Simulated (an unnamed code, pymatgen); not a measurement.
# Which functional gets the lattice constants of PbMoO₄ right?

Wulfenite (PbMoO₄) (space group I4₁/a, No. 88), with a = 5.434 Å and c = 12.107 Å, as measured (Neues Jahrbuch fur Mineralogie, Monatshefte 1999, 281 (1999)). The cell and the atoms were relaxed at zero pressure with four functionals in the unnamed code.

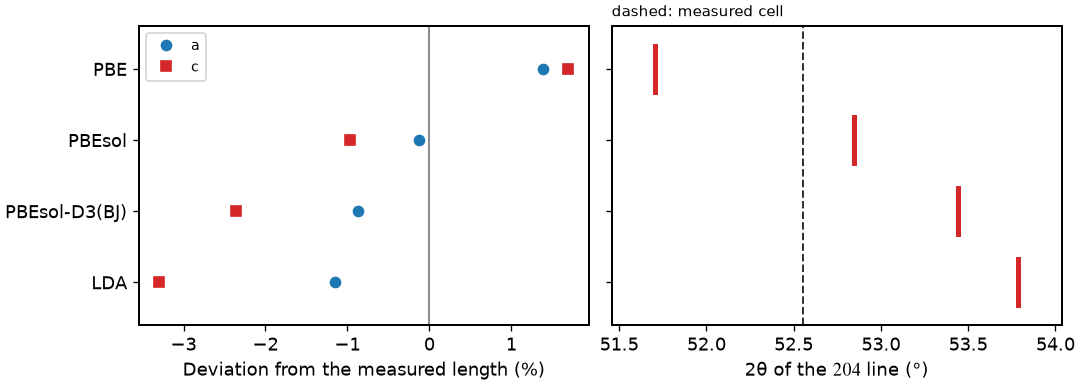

PBEsol comes closest to the measured volume (−1.2 %); LDA gives the smallest cell (−5.5 %) and PBE the largest (+4.5 %). LDA, PBEsol and PBE follow in their usual order: LDA binds most strongly, PBE least. The dispersion correction in PBEsol-D3(BJ) makes the cell's volume 2.9 % smaller than with PBEsol alone, most of all along c. In a powder pattern that matters: with Co Kα radiation (1.7903 Å) the (204) line stands at 52.55° for the measured cell and between 51.71° and 53.79° for the computed ones. The computed cells leave out thermal expansion and zero-point motion, which usually make a real cell slightly larger; the temperature of the measurement isn't recorded.

```
   functional  a (Å)   c (Å)  volume (%)
     measured  5.434  12.107            
          LDA  5.372  11.708        −5.5
PBEsol-D3(BJ)  5.387  11.822        −4.0
       PBEsol  5.427  11.989        −1.2
          PBE  5.510  12.312        +4.5
```

Wall times of the underlying runs (MoPbO4), all on 4 threads of Arm Neoverse V2, shared host:

| program | run | level | atoms | k-mesh | cutoff | wall time |
| --- | --- | --- | --- | --- | --- | --- |
| pymatgen | X-ray powder pattern | – | – | – | – | 1.5 s |
| unnamed code | cell relaxation | PBEsol | 12 | 7×7×7 | 420 eV | 42 s |
| unnamed code | cell relaxation | PBEsol-D3(BJ) | 12 | 7×7×7 | 420 eV | 50 s |
| unnamed code | cell relaxation | LDA | 12 | 7×7×7 | 420 eV | 76 s |
| unnamed code | cell relaxation | PBE | 12 | 7×7×7 | 420 eV | 71 s |
